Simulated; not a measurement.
## HfN: single-point calculation

The run: single-point calculation of HfN (Fm-3m, 4 atoms in the cell). Method and program: DFT, r2SCAN, plane waves, PAW, spin-polarised.

The structure derives from a Materials Project entry.

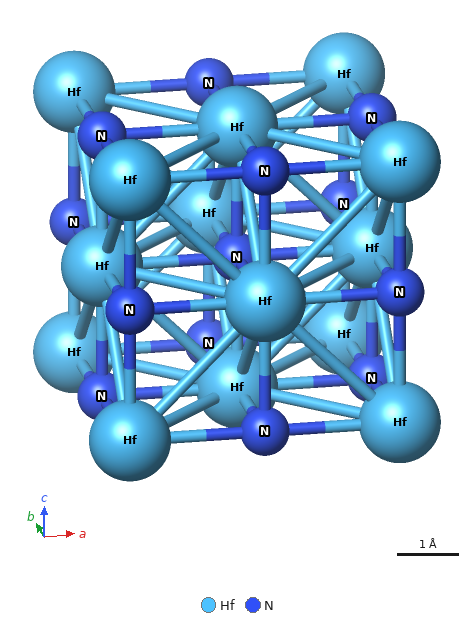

**Figure 1.** The structure (ball-and-stick view of the cell 2 times as large as that of the calculation, set on its symmetry axes, seen at an oblique angle). Near neighbours in the crystal (not all of them lie inside the picture): Hf has 12 Hf at 3.20 Å and 6 N at 2.26 Å; N has 6 Hf at 2.26 Å.

Input file
```yaml
crystal:
  lattice:
    - [2.2627375532, 2.2627375532, 0.0]
    - [-2.2627375532, 2.2627375532, 0.0]
    - [0.0, 0.0, 4.5254751064]
  atoms:
    - { symbol: Hf, position: [0.0, 0.0, 0.0] }
    - { symbol: Hf, position: [0.5, 0.5, 0.5] }
    - { symbol: "N", position: [0.5, 0.5, 0.0] }
    - { symbol: "N", position: [0.0, 0.0, 0.5] }
basis:
  ecutwfc: 500
kpoints:
  mp_grid: { grid: [16, 16, 12] }
hamiltonian:
  xc: r2scan
scf:
  occupations: { method: cold, width: 0.15 }
  mixing: { algorithm: broyden, beta: 0.9, ndim: 4 }
output:
  forces: true
  eigenvalues: true
  stress: true
magnetization:
  spin_polarized: true
```

Launched with:
```bash
dft run input.yaml --threads 1 --pin off --max-ram 2560MiB --backend cpu --events-out ev --progress --plain --runs-dir out
```

The program's output
```
Engine: dft, x86_64-unknown-linux-gnu
Pseudopotentials: kind: paw
Pseudopotential: Hf, paw, valence charge 26, recommended cutoff 500 eV (meta_gga), Hf.paw
Pseudopotential: N, paw, valence charge 5, recommended cutoff 500 eV (meta_gga), N.paw
Functional definition: r2SCAN
  parameter k0 = 0.174
  parameter k1 = 0.065
  parameter a1 = 4.9479
  exchange = r2scan_x(k0 = k0, k1 = k1, a1 = a1)
  correlation = r2scan_c
Crystal: 4 atoms, lattice volume = 46.341 Å³
Basis set: ecut = 500 eV, 1197 PW (Γ), exchange–correlation on 96×96×144 points (64 copies of the dense FFT grid, shifted against one another)
Bands: 38, of which v1, the nominal top of the filled ones, is band 31 counted from 1 (30 counted from 0)
Symmetry: 32 space group operations
Space group: Fm-3m (ITA 225), of the structure as read, at distance tolerance 3.6e-5 Å
k-points: 315 of 3072
Non-local potential: Hf, projectors of the file, l = 0: 3, l = 1: 2, l = 2: 2, l = 3: 3
Non-local potential: N, projectors of the file, l = 0: 2, l = 1: 2, l = 2: 1
PAW form: soft (Blöchl's): semilocal exchange-correlation on the pseudo side does not see the compensation charge
PAW frozen core: Hf, regenerated for the run's functional (the file was generated under x = pbe(κ = 0.804, μ = 0.2195149727645171), c = pbe(β = 0.06672455060314922))
PAW frozen core: N, regenerated for the run's functional (the file was generated under x = pbe(κ = 0.804, μ = 0.2195149727645171), c = pbe(β = 0.06672455060314922))
PAW one-centre angular grid: Hf, 974 points (default); XC on 160 Gauss nodes
PAW one-centre angular grid: N, 302 points (default); XC on 160 Gauss nodes
Initial density: superposition of atomic densities (chi_scale 0.1, normalization cell, long waves kept (reshape's long-wave potential 0.00 eV rms))
Initial wavefunctions: pseudopotential atomic-orbital guess
Functional: x = r2scan, c = r2scan; τ floored in thin density (d = 2e-4 eV/Å³)
iter 1 solved again at ethr=1.11e-3 eV; its pass at ethr=3.10e-3 eV (dr2=6.86e-1 eV) is discarded
SCF iter   1: F=—  HF=-32241.799377 eV  |F-HF|=—  |Δ(HF+E_count)|=         —  Δρ=3.18e-2 (↑3.17e-2 ↓3.18e-2)  dr2=6.76e-1  dr2_τ=1.02e-1  dr2_m=1.51e-1  M=1.510 μB ∫|m|=1.510 μB  ethr=1.11e-3  ⟨swp⟩=1.0  Hψ=51467  notcnv=0
Mixer restart at iter 1: flushing history
SCF iter   2: F=—  HF=-32242.700912 eV  |F-HF|=—  |Δ(HF+E_count)|=         —  Δρ=3.01e-2 (↑2.86e-2 ↓3.01e-2)  dr2=6.93e-1  dr2_τ=9.75e-2  dr2_m=8.70e-2  M=0.365 μB ∫|m|=0.385 μB  β_m=1.19  ethr=1.09e-3  ⟨swp⟩=3.7  Hψ=40044  notcnv=0  defer=418
preconditioner: auto → Kerker (q_TF=auto, 2.864 Å⁻¹)  [metal: Δε(μ)=0.005 eV  Ē_g=19.268 eV  σ=0.150 eV  W_gap=0.02  n_scr=20 (ndim 4)  ℏωp=41.5 eV  f_vac=0.000  D(μ)=1.20/eV (n_scr^D=6)]
spin=Collinear: Kerker preconditioning applied to the charge; magnetization (m = ρ↑ − ρ↓) channel mixes plain (no charge-response kernel on spin).
SCF iter   3: F=—  HF=-32243.247639 eV  |F-HF|=—  |Δ(HF+E_count)|=   5.47e-1  S|Δr|=    0.00e0  Δρ=1.11e-2 (↑1.11e-2 ↓1.01e-2)  dr2=9.22e-2  dr2_τ=5.59e-3  dr2_m=1.93e-3  M=0.074 μB ∫|m|=0.090 μB  β_m=0.90  ethr=1.09e-3  ⟨swp⟩=2.0  Hψ=46664  notcnv=0  defer=807  κ⁻¹=1.0e0(r=1)
Mixer restart at iter 3: flushing history
SCF iter   4: F=—  HF=-32243.391175 eV  |F-HF|=—  |Δ(HF+E_count)|=         —  Δρ=6.16e-3 (↑6.16e-3 ↓6.16e-3)  dr2=4.69e-2  dr2_τ=2.58e-3  dr2_m=0.00e0  M=0.000 μB ∫|m|=0.000 μB  β_m=0.90  ethr=1.49e-4  ⟨swp⟩=6.0  Hψ=41866  notcnv=0  defer=71
SCF iter   5: F=—  HF=-32243.487555 eV  |F-HF|=—  |Δ(HF+E_count)|=   9.64e-2  S|Δr|=    0.00e0  Δρ=6.98e-3 (↑6.98e-3 ↓6.98e-3)  dr2=6.78e-2  dr2_τ=4.66e-3  dr2_m=0.00e0  M=0.000 μB ∫|m|=0.000 μB  β_m=0.90  ethr=7.57e-5  ⟨swp⟩=6.0  Hψ=43481  notcnv=0  defer=519  κ⁻¹=1.0e0(r=1)
SCF iter   6: F=—  HF=-32243.267385 eV  |F-HF|=—  |Δ(HF+E_count)|=   2.20e-1  S|Δr|=    0.00e0  Δρ=1.30e-3 (↑1.30e-3 ↓1.30e-3)  dr2=2.03e-3  dr2_τ=5.68e-5  dr2_m=0.00e0  M=0.000 μB ∫|m|=0.000 μB  β_m=0.90  ethr=7.57e-5  ⟨swp⟩=3.0  Hψ=27921  notcnv=0  defer=486  κ⁻¹=1.1e-2(r=2)
SCF iter   7: F=—  HF=-32243.268287 eV  |F-HF|=—  |Δ(HF+E_count)|=   9.01e-4  S|Δr|=    0.00e0  Δρ=3.96e-4 (↑3.96e-4 ↓3.96e-4)  dr2=2.86e-4  dr2_τ=1.24e-5  dr2_m=0.00e0  M=0.000 μB ∫|m|=0.000 μB  β_m=0.90  ethr=3.27e-6  ⟨swp⟩=2.0  Hψ=19993  notcnv=0  defer=485  κ⁻¹=2.5e-3(r=3)
SCF iter   8: F=—  HF=-32243.268396 eV  |F-HF|=—  |Δ(HF+E_count)|=   1.09e-4  S|Δr|=    0.00e0  Δρ=1.22e-4 (↑1.22e-4 ↓1.22e-4)  dr2=2.72e-5  dr2_τ=4.48e-7  dr2_m=0.00e0  M=0.000 μB ∫|m|=0.000 μB  β_m=0.90  ethr=4.61e-7  ⟨swp⟩=2.0  Hψ=21278  notcnv=0  defer=485  κ⁻¹=4.7e-5(r=4)
SCF iter   9: F=—  HF=-32243.268430 eV  |F-HF|=—  |Δ(HF+E_count)|=   3.36e-5  S|Δr|=    0.00e0  Δρ=2.90e-5 (↑2.90e-5 ↓2.90e-5)  dr2=1.07e-6  dr2_τ=2.64e-8  dr2_m=0.00e0  M=0.000 μB ∫|m|=0.000 μB  β_m=0.90  ethr=4.39e-8  ⟨swp⟩=2.0  Hψ=21399  notcnv=0  defer=478  κ⁻¹=2.2e-4(r=4)
SCF iter  10: F=—  HF=-32243.268426 eV  |F-HF|=—  |Δ(HF+E_count)|=   3.01e-6  S|Δr|=    0.00e0  Δρ=1.08e-5 (↑1.08e-5 ↓1.08e-5)  dr2=1.29e-7  dr2_τ=7.98e-9  dr2_m=0.00e0  M=0.000 μB ∫|m|=0.000 μB  β_m=0.90  ethr=1.73e-9  ⟨swp⟩=3.0  Hψ=25187  notcnv=0  defer=478  κ⁻¹=8.4e-4(r=4)
SCF iter  11: F=-32243.268426 eV  HF=-32243.268426 eV  |F-HF|=2.86e-8  |Δ(HF+E_count)|=   1.28e-7  S|Δr|=    0.00e0  Δρ=4.00e-6 (↑4.00e-6 ↓4.00e-6)  dr2=1.65e-8  dr2_τ=5.57e-10  dr2_m=0.00e0  M=0.000 μB ∫|m|=0.000 μB  ethr=1.61e-10  ⟨swp⟩=8.1  Hψ=47300  notcnv=0
SCF 1 converged in 11 iterations: F = -32243.268426 eV  dr2 = 1.65e-8
  greatest PAW one-centre occupation: 0.998 electrons in one spin orbital (limit 2), on the Hf atom at site 1 (counted from 0), in its partial waves of l = 3
```

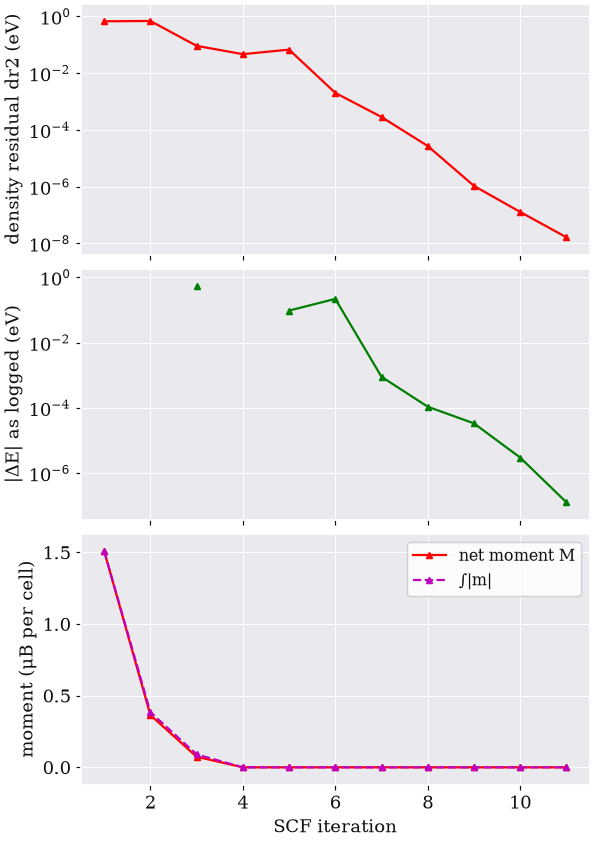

**Figure 2.** Convergence of the self-consistent field: density residual dr2, size of the energy change and magnetic moment against the SCF iteration. The residual falls almost steadily, with no more than small rises. The net moment goes from 1.5 to 0.0 μB per cell, and ∫|m| falls to zero.

```
this state was not tested for a lower state beside it, because cold or Methfessel-Paxton smearing, or corrected tetrahedra, fill the levels in a way that the test cannot read (fill_not_monotonic; see scf.lower_state_search)
SCF converged after 11 iterations
Magnetization: 0.0000 μB (31.0000 up, 31.0000 down)
Absolute magnetization: 0.0000 μB (∫|ρ↑−ρ↓|)
Spin contamination: 0.0000 ħ² per cell (⟨S²⟩ above its minimum at these occupations)
Per-site moments (μB) at R_I (Å): [(0.0, 0.933379240695), (0.0, 0.933379240695), (0.0, 0.933379240695), (0.0, 0.933379240695)]
Free energy (F): -32243.268426 eV
Harris-Foulkes:  -32243.268426 eV  (|F-HF|=2.86e-8)
Internal energy: -32243.269519 eV  (E = F + TS)
E sigma→0 (E₀):  -32243.268791 eV
Entropy (-TS):   0.001093 eV (0.273 meV/atom)
Fermi energy:    23.918348 eV
Step filling:    the computed levels leave a gap of 0.0004 eV = 0.0 smearing widths at the electron count; against every level under it full and every level over it empty, smearing changes F+E_penalty+E_count by +1.007 meV and its σ→0 estimate by +0.643 meV
--- Per-component energies (eV) ---
  E_band       = 318.472422
  E_kinetic    = 1115.940747
  E_local      = -9474.093027  (includes V_loc(G=0)·N_el)
  E_nonlocal   = -2406.606509
  E_hartree    = 4500.219776
  E_xc         = -689.517320
  E_vxc        = -760.239179  (∫ρ·V_xc dr)
  E_paw        = -14161.650235  (= ΣΔE_a)
  E_vpaw       = 2804.617753  (= ΣTr[D̂ρ^β])
  E_aug_tail   = 0.000032  (compensation charges beyond the density's cutoff)
  E_vtau       = 38.401361  (kinetic-family band-sum trace: ∫τ·v_τ [+ j·A + Jᵃ·Aᵃ] dr)
  E_ewald      = -11128.146898
  E_core_change = 0.583914  (= ΣΔE_core)
  E_smearing   = 0.001093  (= −TS)
  E_closure    = 0.000000  (closes the sum)
  Σ components = -32243.268426   (vs F -32243.268426, Δ=0.00e0)
--- Forces (eV/Å), atoms counted from 1 ---
  atom   1  Hf     0.00000000     0.00000000     0.00000000
  atom   2  Hf    -0.00000000     0.00000000     0.00000000
  atom   3  N     -0.00000000    -0.00000000     0.00000000
  atom   4  N     -0.00000000    -0.00000000     0.00000000
  max |Σ_I F_I| component: 2.48e-29 eV/Å
--- Stress (GPa, compression-positive) ---
        0.092970       0.000000       0.000000
        0.000000       0.092970       0.000000
        0.000000       0.000000      -0.316640
  P = ⅓ Tr σ = -0.0436 GPa (-0.436 kbar)
--- Band table (eV; the first three rows and the last of 630) ---
  k-point 0 ↑: bands = ["-40.8385", "-40.7561", "-9.3608", "-8.8849", "-8.8849", "-8.5816", "-8.5816", "-8.5811", "5.2376", "6.2725", "10.7478", "10.7478", "10.7478", "10.7852", "10.7974", "10.7974", "10.8165", "10.8408", "10.8463", "10.8463", "10.8623", "10.8857", "10.8857", "10.8857", "17.9936", "19.8555", "19.8555", "20.0318", "20.5929", "20.5929", "20.5934", "23.5628", "23.5631", "23.5631", "25.8980", "25.9295", "25.9299", "28.0463"]
  k-point 1 ↑: bands = ["-40.8371", "-40.7575", "-9.3508", "-8.8798", "-8.8798", "-8.5984", "-8.5868", "-8.5868", "5.2894", "6.2932", "10.7492", "10.7492", "10.7498", "10.7863", "10.7978", "10.7978", "10.8176", "10.8433", "10.8460", "10.8460", "10.8609", "10.8845", "10.8847", "10.8847", "17.8703", "19.8412", "19.8412", "20.0740", "20.2341", "20.5131", "20.5131", "23.4667", "23.7330", "23.7330", "25.9481", "25.9594", "26.3742", "28.0016"]
  k-point 2 ↑: bands = ["-40.8330", "-40.7616", "-9.3211", "-8.8648", "-8.8648", "-8.6482", "-8.6021", "-8.6021", "5.4368", "6.3473", "10.7533", "10.7533", "10.7560", "10.7897", "10.7984", "10.7984", "10.8210", "10.8453", "10.8453", "10.8496", "10.8565", "10.8809", "10.8817", "10.8817", "17.5491", "19.4228", "19.8029", "19.8029", "20.1997", "20.3239", "20.3239", "23.1998", "24.1881", "24.1881", "26.0478", "26.0695", "27.4630", "27.8728"]
  k-point 314 ↓: bands = ["-40.7560", "-40.7560", "-9.1268", "-9.1268", "-9.1268", "-9.1268", "-8.9253", "-8.9253", "6.8423", "6.8423", "10.8031", "10.8031", "10.8159", "10.8159", "10.8159", "10.8159", "10.8401", "10.8401", "10.8401", "10.8401", "10.8622", "10.8622", "10.9006", "10.9006", "17.3670", "17.3670", "18.0023", "18.0023", "18.0023", "18.0023", "25.0572", "25.0572", "25.0572", "25.0572", "29.4351", "29.4351", "29.5011", "29.5011"]
```

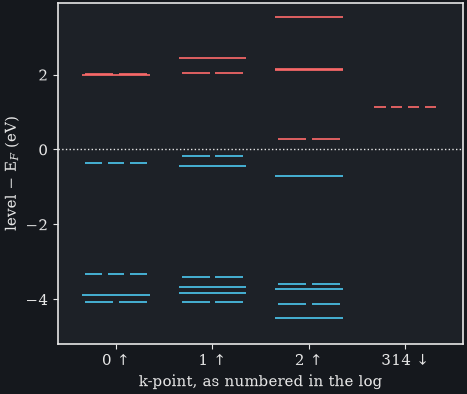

**Figure 3.** Kohn–Sham levels near the Fermi level (dotted) at the few k-points that the log prints; levels within 0.02 eV of each other stand side by side. The system is metallic on the full mesh.

Results in brief

```tsv
quantity	value
outcome	converged
space group (tolerance 0.01 Å)	Fm-3m (225)
electrons treated	62
free energy	−32243.2684 eV
Fermi energy	23.918 eV
gap on the k-point mesh	none (metallic)
net moment of the cell	0.00 μB
integrated absolute moment	0.00 μB
pressure	−0.04 GPa
largest force (length of the vector)	under 0.001 eV/Å
hardware	1 thread of Intel Xeon @ 2.50GHz (Skylake/Cascade Lake), 64 GiB of memory available, shared host
wall time	1.7 min
peak memory	1.2 GiB
```

Notes

Settings chosen away from the usual ones: scf.occupations.method set to cold (from gaussian); scf.occupations.width set to 0.15 (from 0.1); scf.mixing.algorithm set to broyden; scf.mixing.beta set to 0.9; scf.mixing.ndim set to 4; magnetization set to {"spin_polarized": true}. Warnings of the run: spin is on but no starting moments are given; the state was not tested for a lower one. Spin–orbit coupling is left out, which matters for Hf.
